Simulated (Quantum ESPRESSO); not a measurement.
# Which axis? Three views of Rb₂IrF₆

Rb₂IrF₆ (space group P3̄m1, No. 164), with a = 5.920 Å and c = 4.758 Å. The picture shows the structure after relaxing cell and atoms with PBEsol in Quantum ESPRESSO.

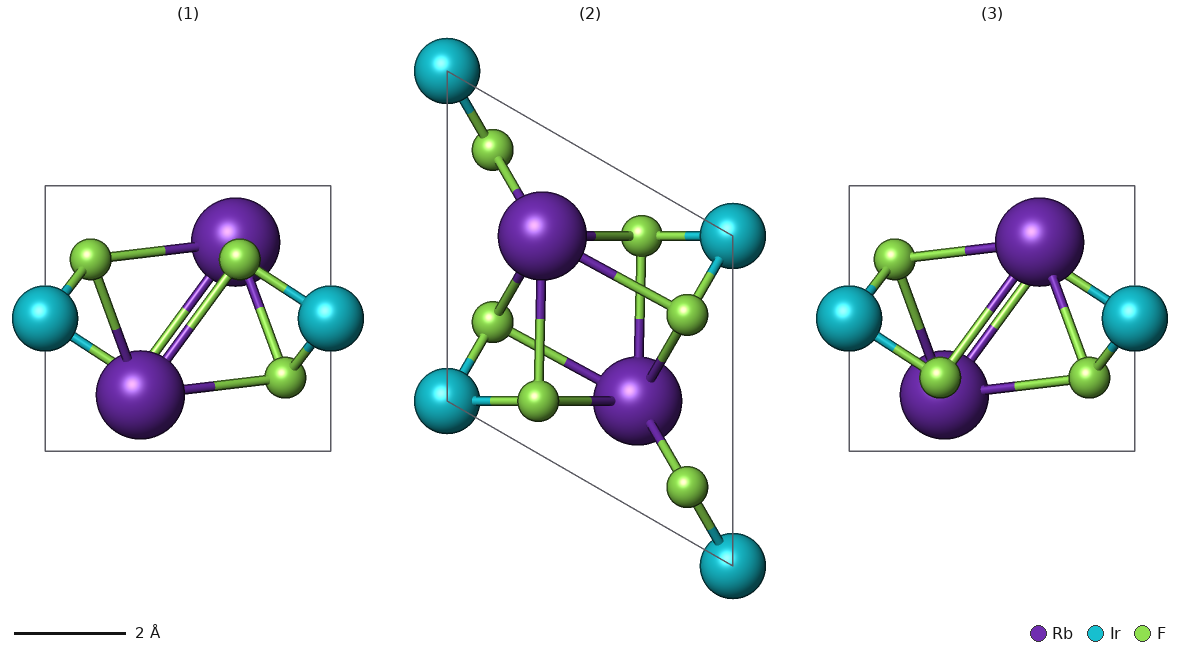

**Which panel looks down c?** Panel (2). Down c the outline of a hexagonal cell is a rhombus with angles of 60° and 120°, 5.92 Å on a side. The other two show rectangles of 5.13 by 4.76 Å, since a and b make an angle of 120° and so one of them is seen foreshortened.

Atoms that lie behind one another merge in such a view: the 12 balls drawn show at 8 places down a, 8 places down b and 12 places down c.

Cost of the run (Quantum ESPRESSO's pw.x, cell relaxation, PBEsol, Rb2IrF6, 9 atoms, k-mesh 5×5×6, cutoff 544.2 eV): 5.7 min of wall time on 4 MPI ranks of Arm Neoverse V1, shared host.

[This study's Quantum ESPRESSO runs used version 7.5.]
